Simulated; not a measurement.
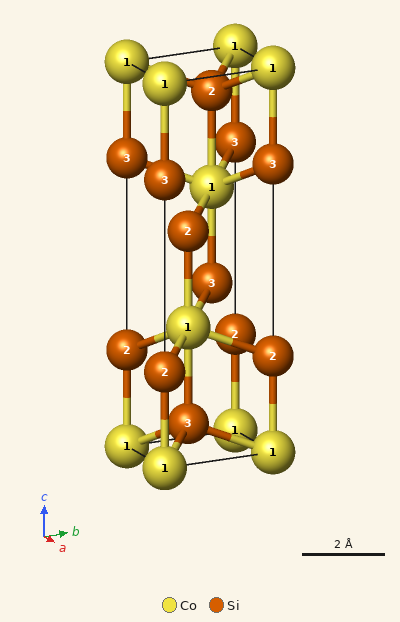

Fig. 1: The structure as given in the input (ball-and-stick view of the cell 3 times as large as that of the calculation, set on its symmetry axes, seen slightly off an axis; atoms are numbered from 1 in the order of the input).

# Field-gradient calculation of CoSi$_{2}$

CoSi$_{2}$ (3 atoms in the cell), computed with DFT, PBEsol, PAW with the program's default frozen-core files, scalar-relativistic, spin-polarised.

The structure derives from an entry of the Crystallography Open Database. It belongs to a series of runs on one base structure; here: equal xy, yz and zx shear strains of +3 %, PAW files. Figures and captions count atoms from 1; the log counts them from 0 in places.

### The input
```yaml
crystal:
  lattice:
    - [0.080475, 2.7227375, 2.7227375]
    - [2.7227375, 0.080475, 2.7227375]
    - [2.7227375, 2.7227375, 0.080475]
  atoms:
    - { symbol: Co, position: [0.0, 0.0, 0.0], spin: 2.0 }
    - { symbol: Si, position: [0.25, 0.25, 0.25] }
    - { symbol: Si, position: [0.75, 0.75, 0.75] }
magnetization:
  spin_polarized: true
kpoints:
  mp_grid: { grid: [11, 11, 11] }
scf:
  occupations: { method: fermi_dirac, width: 0.05 }
hamiltonian:
  xc: pbesol
  pseudopotentials: { kind: paw }
output:
  forces: true
  stress: true
  eigenvalues: true
  efg: { contact_densities: true }
  write_density: true
  write_potential: true
  elf: true
  volumetric_format: npy
```

Run on 1 thread of Arm Neoverse V2, 24 GiB of memory available, shared host.

Command:
```bash
dft run input.yaml --threads 1 --pin off --max-ram 6144MiB --backend cpu --events-out ev --progress --plain --runs-dir out
```

### Output
```
Engine: dft, aarch64-unknown-linux-gnu
Pseudopotentials: kind: paw
Pseudopotential: Co, paw, valence charge 17, recommended cutoff 420 eV (normal), Co.paw
Pseudopotential: Si, paw, valence charge 4, recommended cutoff 420 eV (normal), Si.paw
Functional definition: PBEsol
  exchange = pbesol_x
  correlation = pbesol_c
Crystal: 3 atoms, lattice volume = 38.580 Å³
Basis set: ecut = 420 eV, 749 PW (Γ), exchange–correlation on 54×54×54 points (8 copies of the dense FFT grid, shifted against one another)
Bands: 18, of which v1, the nominal top of the filled ones, is band 13 counted from 1 (12 counted from 0)
Symmetry: 12 space group operations
Space group: R-3m (ITA 166), of the structure as read, at distance tolerance 3.4e-5 Å
Magnetic group: BNS 166.97 (UNI 1327), of the structure as read, at distance tolerance 3.4e-5 Å
k-points: 146 of 1331
Non-local potential: Co, projectors of the file, l = 0: 3, l = 1: 2, l = 2: 3, l = 3: 1
Non-local potential: Si, projectors of the file, l = 0: 2, l = 1: 2, l = 2: 2
PAW form: soft (Blöchl's): semilocal exchange-correlation on the pseudo side does not see the compensation charge
PAW frozen core: Co, regenerated for the run's functional, and the local potential with it (the file was generated under x = pbe(κ = 0.804, μ = 0.2195149727645171), c = pbe(β = 0.06672455060314922))
PAW frozen core: Si, regenerated for the run's functional, and the local potential with it (the file was generated under x = pbe(κ = 0.804, μ = 0.2195149727645171), c = pbe(β = 0.06672455060314922))
PAW one-centre angular grid: Co, 590 points (default); XC on 64 Gauss nodes
PAW one-centre angular grid: Si, 110 points (default); XC on 64 Gauss nodes
Initial density: superposition of atomic densities (chi_scale 0.1, normalization cell)
Starting moments: Σ|m| = 2 μB on 1 of 3 sites
Initial wavefunctions: pseudopotential atomic-orbital guess
Functional: x = pbesol(κ = 0.804, μ = 0.12345679012345678), c = pbesol(β = 0.046)
SCF iter   1: F=—  HF=-6336.887290 eV  |F-HF|=—  |Δ(HF+E_count)|=         —  Δρ=1.61e-1 (↑1.61e-1 ↓9.32e-2)  dr2=1.73e0  dr2_m=5.40e0  M=0.240 μB ∫|m|=0.360 μB  β_m=0.30  ethr=3.10e-3  ⟨swp⟩=5.8  Hψ=26687  notcnv=0
Mixer restart at iter 1: flushing history
preconditioner: auto → Kerker (q_TF=auto, 2.538 Å⁻¹)  [metal: Δε(μ)=0.009 eV  Ē_g=8.754 eV  σ=0.050 eV  W_gap=0.04  n_scr=14 (ndim 8)  ℏωp=24.6 eV  f_vac=0.000  D(μ)=1.50/eV (n_scr^D=14)]
spin=Collinear: Kerker preconditioning applied to the charge; magnetization (m = ρ↑ − ρ↓) channel mixes plain (no charge-response kernel on spin).
SCF iter   2: F=—  HF=-6336.091438 eV  |F-HF|=—  |Δ(HF+E_count)|=   7.96e-1  Δρ=1.07e-1 (↑8.41e-2 ↓1.07e-1)  dr2=1.06e0  dr2_m=3.08e0  M=0.167 μB ∫|m|=0.260 μB  β_m=0.59  ethr=3.10e-3  ⟨swp⟩=2.5  Hψ=11303  notcnv=0  defer=305
SCF iter   3: F=—  HF=-6337.753230 eV  |F-HF|=—  |Δ(HF+E_count)|=    1.66e0  Δρ=5.41e-2 (↑5.41e-2 ↓3.40e-2)  dr2=4.10e-1  dr2_m=5.99e-1  M=0.056 μB ∫|m|=0.114 μB  β_m=0.76  ethr=3.10e-3  ⟨swp⟩=3.2  Hψ=10523  notcnv=0  defer=309
SCF iter   4: F=—  HF=-6337.718614 eV  |F-HF|=—  |Δ(HF+E_count)|=   3.46e-2  Δρ=1.61e-2 (↑1.61e-2 ↓1.47e-2)  dr2=3.88e-1  dr2_m=3.43e-4  M=-0.005 μB ∫|m|=0.009 μB  β_m=0.75  ethr=1.64e-3  ⟨swp⟩=2.7  Hψ=12035  notcnv=0  defer=317
SCF iter   5: F=—  HF=-6337.648413 eV  |F-HF|=—  |Δ(HF+E_count)|=   7.02e-2  Δρ=1.05e-2 (↑1.05e-2 ↓1.02e-2)  dr2=9.16e-2  dr2_m=1.14e-5  M=-0.001 μB ∫|m|=0.003 μB  β_m=0.88  ethr=1.55e-3  ⟨swp⟩=2.1  Hψ=7905  notcnv=0  defer=317
SCF iter   6: F=—  HF=-6337.660918 eV  |F-HF|=—  |Δ(HF+E_count)|=   1.25e-2  Δρ=2.38e-3 (↑1.97e-3 ↓2.38e-3)  dr2=4.09e-3  dr2_m=5.27e-5  M=-0.002 μB ∫|m|=0.003 μB  β_m=0.94  ethr=3.67e-4  ⟨swp⟩=2.3  Hψ=9331  notcnv=0  defer=314
SCF iter   7: F=—  HF=-6337.662813 eV  |F-HF|=—  |Δ(HF+E_count)|=   1.90e-3  Δρ=5.93e-4 (↑4.05e-4 ↓5.93e-4)  dr2=3.40e-4  dr2_m=6.43e-6  M=-0.000 μB ∫|m|=0.001 μB  β_m=0.97  ethr=1.64e-5  ⟨swp⟩=2.0  Hψ=9923  notcnv=0  defer=314
SCF iter   8: F=—  HF=-6337.662933 eV  |F-HF|=—  |Δ(HF+E_count)|=   1.20e-4  Δρ=8.78e-5 (↑7.49e-5 ↓8.78e-5)  dr2=1.79e-5  dr2_m=1.17e-7  M=0.000 μB ∫|m|=0.000 μB  β_m=0.98  ethr=1.36e-6  ⟨swp⟩=2.1  Hψ=7377  notcnv=0  defer=314
SCF iter   9: F=—  HF=-6337.662938 eV  |F-HF|=—  |Δ(HF+E_count)|=   5.18e-6  Δρ=9.54e-5 (↑9.18e-5 ↓9.54e-5)  dr2=1.11e-5  dr2_m=1.98e-9  M=0.000 μB ∫|m|=0.000 μB  β_m=0.99  ethr=7.15e-8  ⟨swp⟩=2.6  Hψ=8632  notcnv=0  defer=314
SCF iter  10: F=—  HF=-6337.662938 eV  |F-HF|=—  |Δ(HF+E_count)|=   5.20e-7  Δρ=3.17e-6 (↑3.17e-6 ↓2.61e-6)  dr2=6.31e-9  dr2_m=1.01e-10  M=0.000 μB ∫|m|=0.000 μB  β_m=1.00  ethr=4.45e-8  ⟨swp⟩=2.2  Hψ=6314  notcnv=0  defer=314
SCF iter  11: F=—  HF=-6337.662938 eV  |F-HF|=—  |Δ(HF+E_count)|=   3.05e-9  Δρ=3.70e-6 (↑3.70e-6 ↓3.56e-6)  dr2=1.39e-8  dr2_m=5.42e-12  M=0.000 μB ∫|m|=0.000 μB  β_m=1.00  ethr=2.52e-11  ⟨swp⟩=2.9  Hψ=10048  notcnv=0  defer=314
SCF iter  12: F=-6337.662938 eV  HF=-6337.662938 eV  |F-HF|=1.54e-9  |Δ(HF+E_count)|=  2.46e-10  Δρ=1.22e-6 (↑1.22e-6 ↓1.21e-6)  dr2=1.70e-9  dr2_m=3.76e-13  M=0.000 μB ∫|m|=0.000 μB  ethr=2.52e-11  ⟨swp⟩=10.4  Hψ=32513  notcnv=0
SCF 1 converged in 12 iterations: F = -6337.662938 eV  dr2 = 1.70e-9
  greatest PAW one-centre occupation: 1.000 electrons in one spin orbital (limit 2), on the Co atom at site 0 (counted from 0), in its partial waves of l = 1
```

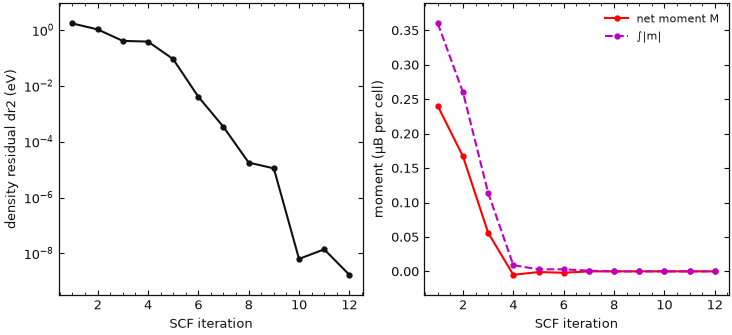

Fig. 2: Convergence of the self-consistent field: density residual dr2 and magnetic moment against the SCF iteration. The residual comes down, with one marked jump up, by a factor of about 2, at step 11. The net moment goes from 0.2 to 0.0 μB per cell, and ∫|m| falls to zero.

```
WARN: the starting moments were not kept: the SCF closed with an absolute magnetisation of 6.4e-7 μB, where they sum to 2 μB in size (1 site). That is at most 0.1 of that sum. Measured as dr2_m measures the in/out step, that magnetisation stands 4.0e-14 eV from none, at or under the dr2_threshold of 1.0e-7 eV: it is no larger than a step whose dr2_m would equal this threshold. The system may hold no moment; this SCF shows only that its start led to no more than that. To try another start: raise the starting moments (crystal.atoms[].spin, magnetization.per_species, magnetization.initial_magnetization, or on a non-collinear deck that types none of these the spinor_matrix: blocks that start its atoms; where the total moment is fixed, keep their sum and leave initial_magnetization as it is; typed ones take the place of any that the run laid by itself, positive ones on a crystal's lanthanoids without a Hubbard term where scf.initial_density.shell_occupations: [] is typed) or, if the notice of its spin-set hold's release reads "site moments contracting" or "site moments show no strong build", lengthen the hold (scf.mixing.spin_hold: { on: { confirm: 4 } }). Each may lead to a state that holds a moment. A second SCF, from the converged charge density, with the starting moments and any scf.initial_density.shell_occupations laid on it anew, would have followed, and was not run: the deck does not ask for one (magnetization.retry_lost_moments is false, the default). To let it run, set magnetization.retry_lost_moments: true and run the deck again, where that key's refused combinations let it; where memory then withholds it, that run's warning says so.
SCF converged after 12 iterations
Magnetization: 0.0000 μB (12.5000 up, 12.5000 down)
Absolute magnetization: 0.0000 μB (∫|ρ↑−ρ↓|, with the PAW one-centre terms)
Spin contamination: 0.0000 ħ² per cell (⟨S²⟩ above its minimum at these occupations)
Per-site moments (μB) at R_I (Å): [(1.4980541934025617e-7, 0.9487981222990218), (2.165231728111495e-8, 0.9487981222990218), (2.1652317256755465e-8, 0.9487981222990218)]
Free energy (F): -6337.662938 eV
Harris-Foulkes:  -6337.662938 eV  (|F-HF|=1.54e-9)
Internal energy: -6337.653928 eV  (E = F + TS)
E sigma→0 (E₀):  -6337.658433 eV
Entropy (-TS):   -0.009010 eV (-3.003 meV/atom)
Fermi energy:    12.716145 eV
--- Per-component energies (eV) ---
  E_band       = -286.777046
  E_kinetic    = 547.348045
  E_local      = -4104.420515  (includes V_loc(G=0)·N_el)
  E_nonlocal   = 503.457370
  E_hartree    = 1783.303888
  E_xc         = -271.930100
  E_vxc        = -304.710516  (∫ρ·V_xc dr)
  E_paw        = -2481.532086  (= ΣΔE_a)
  E_vpaw       = -495.062702  (= ΣTr[D̂ρ^β])
  E_aug_tail   = 0.000054  (compensation charges beyond the density's cutoff)
  E_ewald      = -2314.132125
  E_core_change = 0.251541  (= ΣΔE_core)
  E_smearing   = -0.009010  (= −TS)
  E_closure    = -0.000000  (closes the sum)
  Σ components = -6337.662938   (vs F -6337.662938, Δ=0.00e0)
--- Forces (eV/Å), atoms counted from 1 ---
  atom   1  Co    -0.00000000     0.00000000     0.00000000
  atom   2  Si    -0.22393252    -0.22393252    -0.22393252
  atom   3  Si     0.22393252     0.22393252     0.22393252
  max |Σ_I F_I| component: 5.55e-17 eV/Å
--- Stress (GPa, compression-positive) ---
       -4.910421      -3.967075      -3.967075
       -3.967075      -4.910421      -3.967075
       -3.967075      -3.967075      -4.910421
  P = ⅓ Tr σ = -4.9104 GPa (-49.104 kbar)
--- PAW observables at the nuclei: V_zz in 10²¹ V/m², potentials from the cell's mean, atoms counted from 1 ---
  atom   1  Co V_zz =    +1.262880   η = 0.0000   by run symmetry: allowed
            electrostatic potential = -3388.009649 V   contact ρ = 114448.196953 e/Å³   contact ρ_s (e/Å³): all electrons +0.000003, valence +0.000003
  atom   2  Si V_zz =    +0.856028   η = 0.0000   by run symmetry: allowed
            electrostatic potential = -1364.208322 V   contact ρ = 12759.784499 e/Å³   contact ρ_s (e/Å³): all electrons -0.000000, valence -0.000000
  atom   3  Si V_zz =    +0.856028   η = 0.0000   by run symmetry: allowed
            electrostatic potential = -1364.208322 V   contact ρ = 12759.784499 e/Å³   contact ρ_s (e/Å³): all electrons -0.000000, valence -0.000000
--- Band table (eV; the first three rows and the last of 292) ---
  k-point 0 ↑: bands = ["-81.7417", "-45.2037", "-45.2037", "-45.1846", "-0.3881", "8.5147", "8.6903", "8.6903", "10.8184", "10.8184", "13.3041", "15.8378", "15.8560", "16.2850", "16.2850", "16.3198", "16.3198", "18.2989"]
  k-point 1 ↑: bands = ["-81.7417", "-45.2039", "-45.2037", "-45.1846", "-0.2600", "8.3570", "8.5907", "8.7371", "10.7717", "10.7798", "13.4751", "14.5302", "15.1912", "15.4521", "16.7157", "17.0857", "17.8579", "18.0349"]
  k-point 2 ↑: bands = ["-81.7417", "-45.2044", "-45.2038", "-45.1847", "0.1212", "7.5773", "8.7049", "8.8637", "10.6751", "10.7000", "12.7545", "14.0087", "14.6158", "14.7234", "16.8978", "16.9005", "17.5584", "18.0870"]
  k-point 145 ↓: bands = ["-81.7417", "-45.2041", "-45.2040", "-45.1865", "2.7644", "3.4585", "8.9064", "9.1856", "10.4818", "10.9330", "11.0438", "12.2277", "12.5141", "15.3811", "16.6078", "17.1422", "17.9051", "21.9966"]
```

### File rho_z.tsv
```
# z_ang	rho[e/angstrom^3]	rho_spin[e/angstrom^3]
# format = dft-planar-average/11
# lattice	0.080475000	2.722737500	2.722737500
# lattice	2.722737500	0.080475000	2.722737500
# lattice	2.722737500	2.722737500	0.080475000
# sites	3
# site	27	0.000000000	0.000000000	0.000000000
# site	14	1.381487500	1.381487500	1.381487500
# site	14	4.144462500	4.144462500	4.144462500
0.000000	2.024348e0	6.225866e-8
0.142643	1.853305e0	6.377490e-8
0.285287	1.449403e0	6.556958e-8
0.427930	1.021932e0	6.415367e-8
0.570574	6.995225e-1	5.954561e-8
0.713217	4.963888e-1	5.252070e-8
0.855861	3.778850e-1	4.301665e-8
0.998504	3.108052e-1	3.127471e-8
1.141148	2.746411e-1	1.855492e-8
1.283791	2.566355e-1	7.029144e-9
1.426435	2.490835e-1	-1.385692e-9
1.569078	2.476207e-1	-6.074407e-9
1.711721	2.487662e-1	-7.811557e-9
1.854365	2.499610e-1	-8.122029e-9
1.997008	2.499610e-1	-8.122029e-9
2.139652	2.487662e-1	-7.811557e-9
2.282295	2.476207e-1	-6.074407e-9
2.424939	2.490835e-1	-1.385692e-9
2.567582	2.566355e-1	7.029144e-9
2.710226	2.746411e-1	1.855492e-8
2.852869	3.108052e-1	3.127471e-8
2.995512	3.778850e-1	4.301665e-8
3.138156	4.963888e-1	5.252070e-8
3.280799	6.995225e-1	5.954561e-8
3.423443	1.021932e0	6.415367e-8
3.566086	1.449403e0	6.556958e-8
3.708730	1.853305e0	6.377490e-8
```

### File v_z.tsv
```
# z_ang	v_es[eV]	v_tot_up[eV]	v_tot_dn[eV]
# format = dft-planar-average/11
# xc	pbesol
# density_cutoff_ev	1680
# datasets	Co=:simpson_from_first_knot:soft:shift=-648408	Si=:simpson_from_first_knot:soft:shift=-540422
# lattice	0.080475000	2.722737500	2.722737500
# lattice	2.722737500	0.080475000	2.722737500
# lattice	2.722737500	2.722737500	0.080475000
# sites	3
# site	27	0.000000000	0.000000000	0.000000000
# site	14	1.381487500	1.381487500	1.381487500
# site	14	4.144462500	4.144462500	4.144462500
0.000000	-7.029086e-2	-1.387250e1	-1.387250e1
0.142643	-1.734410e-1	-1.388654e1	-1.388654e1
0.285287	-3.048826e-1	-1.380927e1	-1.380927e1
0.427930	-2.128382e-1	-1.343930e1	-1.343930e1
0.570574	2.058217e-1	-1.266376e1	-1.266376e1
0.713217	9.641929e-1	-1.149276e1	-1.149276e1
0.855861	1.989782e0	-1.003435e1	-1.003435e1
0.998504	3.144719e0	-8.462574e0	-8.462574e0
1.141148	4.310077e0	-6.924666e0	-6.924666e0
1.283791	5.464440e0	-5.428156e0	-5.428157e0
1.426435	6.653509e0	-3.910410e0	-3.910410e0
1.569078	7.854433e0	-2.420060e0	-2.420060e0
1.711721	8.929811e0	-1.165879e0	-1.165880e0
1.854365	9.625043e0	-4.199493e-1	-4.199502e-1
1.997008	9.625043e0	-4.199493e-1	-4.199502e-1
2.139652	8.929811e0	-1.165879e0	-1.165880e0
2.282295	7.854433e0	-2.420060e0	-2.420060e0
2.424939	6.653509e0	-3.910410e0	-3.910410e0
2.567582	5.464440e0	-5.428156e0	-5.428157e0
2.710226	4.310077e0	-6.924666e0	-6.924666e0
2.852869	3.144719e0	-8.462574e0	-8.462574e0
2.995512	1.989782e0	-1.003435e1	-1.003435e1
3.138156	9.641929e-1	-1.149276e1	-1.149276e1
3.280799	2.058217e-1	-1.266376e1	-1.266376e1
3.423443	-2.128382e-1	-1.343930e1	-1.343930e1
3.566086	-3.048826e-1	-1.380927e1	-1.380927e1
3.708730	-1.734410e-1	-1.388654e1	-1.388654e1
```

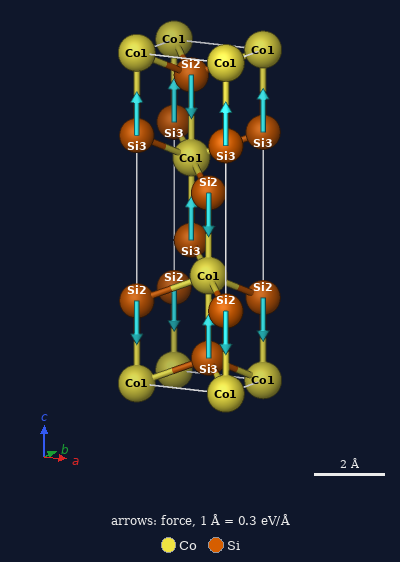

Fig. 3: Forces on the atoms as teal arrows (ball-and-stick view of the cell 3 times as large as that of the calculation, set on its symmetry axes, seen slightly off an axis; atoms are numbered from 1 in the order of the input). The largest act on Si2, Si3 (0.39 eV/Å). The geometry is not a stationary point of this energy.

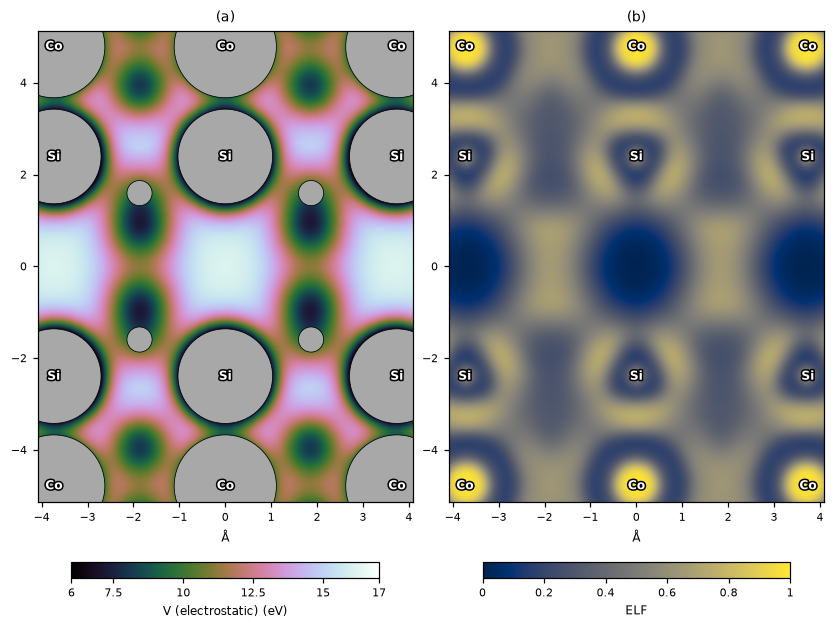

Fig. 4: (a) electrostatic potential (local pseudopotential plus Hartree) felt by an electron; (b) electron localisation function on the (100) plane of the conventional cell. Grey discs, where drawn, cover atomic cores. Co–Si (2.39 Å): the ELF is about 0.50 at the midpoint. The strong features right at Co lie inside the PAW spheres (semicore, d or f shells) and say nothing about bonding. Outside the cores the potential energy rises away from the atoms and is highest about 2.3 Å from the nearest atoms; outside the discs it spans about 10 eV, and its zero is arbitrary. Core electrons are frozen (PAW), so the fields are smoothed inside the atomic spheres.

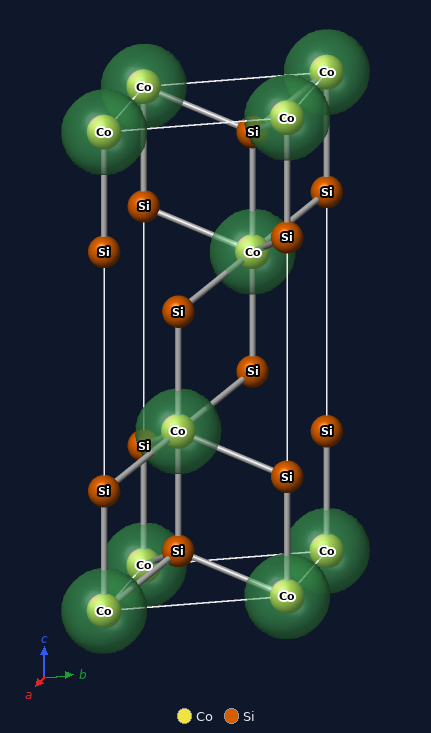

Fig. 5: Isosurface of the valence charge density (pseudo) at 1 e/Å³ (green), seen slightly off an axis. Sticks mark near contacts. The outline is the cell set on symmetry axes. At this value the density breaks into separate islands; it holds about 55 % of the electrons treated as valence (semicore included). It is pinched off along the Co–Si (2.30 Å) and Co–Si (2.39 Å) contacts. On the grid the lowest density along these lines, outside the cores, is 0.48 e/Å³ (Co–Si, 2.30 Å) and 0.44 e/Å³ (Co–Si, 2.39 Å).

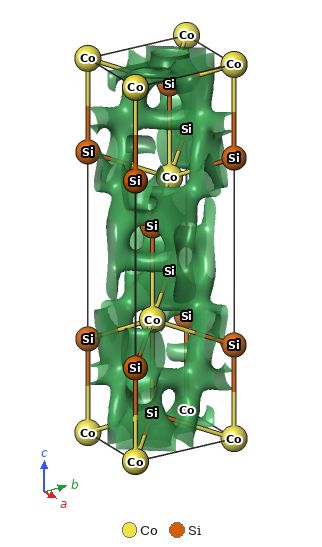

Fig. 6: Isosurface of the ELF at 0.6 (green), seen slightly off an axis. Only the valence region is drawn (cores and ρ < 0.01 e/Å³ removed). Sticks mark near contacts. The outline is the cell set on symmetry axes. Values along the shortest contacts: Co–Si (2.30 Å): the ELF is about 0.50 at the midpoint. Co–Si (2.39 Å): the ELF is about 0.50 at the midpoint.

### Results in brief

| quantity | value |
| --- | --- |
| outcome | converged |
| space group (tolerance 0.01 Å) | R-3m (166) |
| electrons treated | 25 |
| free energy | −6337.6629 eV |
| Fermi energy | 12.716 eV |
| net moment of the cell | 0.00 μB |
| integrated absolute moment | 0.00 μB |
| pressure | −4.91 GPa |
| field gradient V_zz (10²¹ V/m²) | Co 1.26, Si 0.86, Si 0.86 |
| largest force (length of the vector) | 0.388 eV/Å |
| wall time | 19 s |
| peak memory | 0.5 GiB |

### Notes

Warnings of the run: some starting moments were not kept.
